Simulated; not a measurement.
# The band structure of CuCl

Nantokite (CuCl) in the cubic space group F4̄3m, with a = 5.406 Å. The plot shows bands calculated with the LDA functional (a plane-wave cutoff of 420 eV and 12 × 12 × 12 k-points). Dots are the computed points. Zero is the top of the valence band.

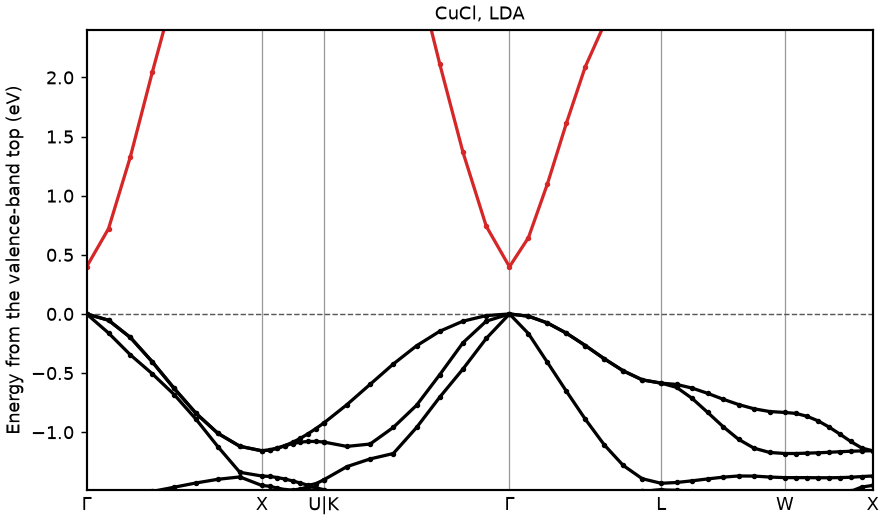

Both band edges lie at Γ on this path. The gap is 0.40 eV and direct on this path, to within 0.01 eV. LDA as a rule gives too small a gap, so the measured one is probably larger.

| point | highest filled (eV) | lowest empty (eV) | difference (eV) |
| --- | --- | --- | --- |
| Γ | 0.00 | 0.40 | 0.40 |
| X | −1.16 | 3.31 | 4.47 |
| U | −0.92 | 4.10 | 5.02 |
| K | −0.92 | 4.10 | 5.02 |
| L | −0.58 | 2.76 | 3.35 |
| W | −0.83 | 4.96 | 5.80 |

Some of these levels lie outside the frame of the plot.

What the underlying runs cost (LDA, CuCl, 2 atoms, k-mesh 12×12×12, cutoff 420 eV), all on 4 threads of Arm Neoverse V2, shared host:

| run | dense mesh | wall time |
| --- | --- | --- |
| SCF | – | 1.5 s |
| SCF, dense-mesh levels and bands, from a saved state | 18×18×18 | 4.1 s |
